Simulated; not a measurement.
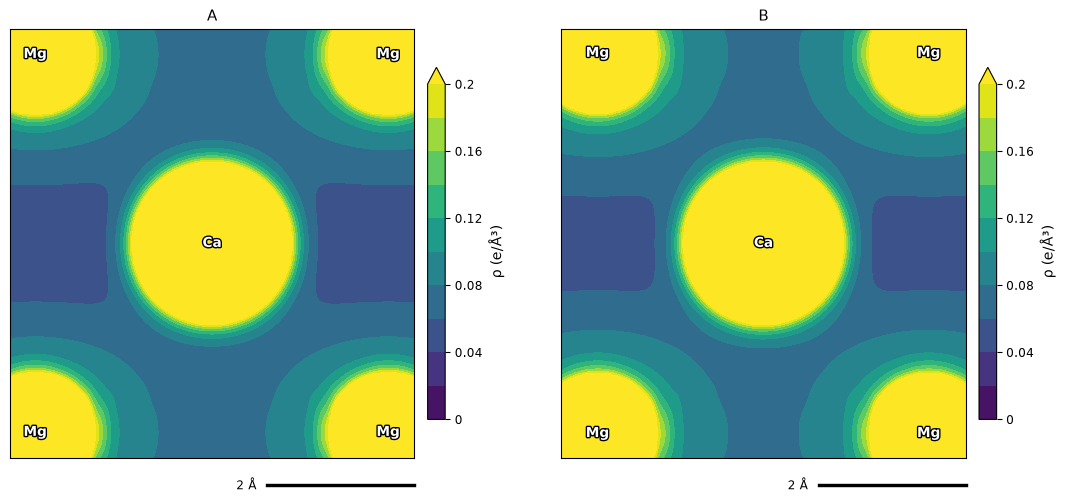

CaMg. The valence electron density of two cells that differ in size and shape, on the (110) plane of each (indices in the axes of the calculation cell), at one length scale and on one colour scale: A has 31.8 Å³ an atom and B 30.2.

Theory: DFT PBEsol, scalar-relativistic, plane waves, PAW.

The density is the valence pseudo-density of a PAW calculation; it isn't the true density close to the nuclei.

The larger cell:

```
CELL_PARAMETERS angstrom
3.63879 0.00000 0.00000
0.00000 3.63879 0.00000
0.00000 0.00000 4.80575
ATOMIC_POSITIONS crystal
Ca 0.00000 0.00000 0.00000
Mg 0.50000 0.50000 0.50000
```

The smaller cell: a = 3.660 Å, b = 3.660 Å, c = 4.509 Å, α = 90.00°, β = 90.00°, γ = 90.00°.

**What changes from the larger cell to the smaller?**

From the larger cell to the smaller, Ca–Mg goes from 3.52 to 3.43 Å, and the density at its midpoint from 0.07 to 0.08 e/Å³; the pressure goes from −1.1 to 0.1 GPa.

Run times: of two timed runs behind this (PBEsol single point; inputs of 2 atoms), the shorter took 5.2 s of wall time and the longer 5.5 s, on one thread of AMD EPYC 9R45 (Zen 5). The hosts were shared, and the program was a development build.
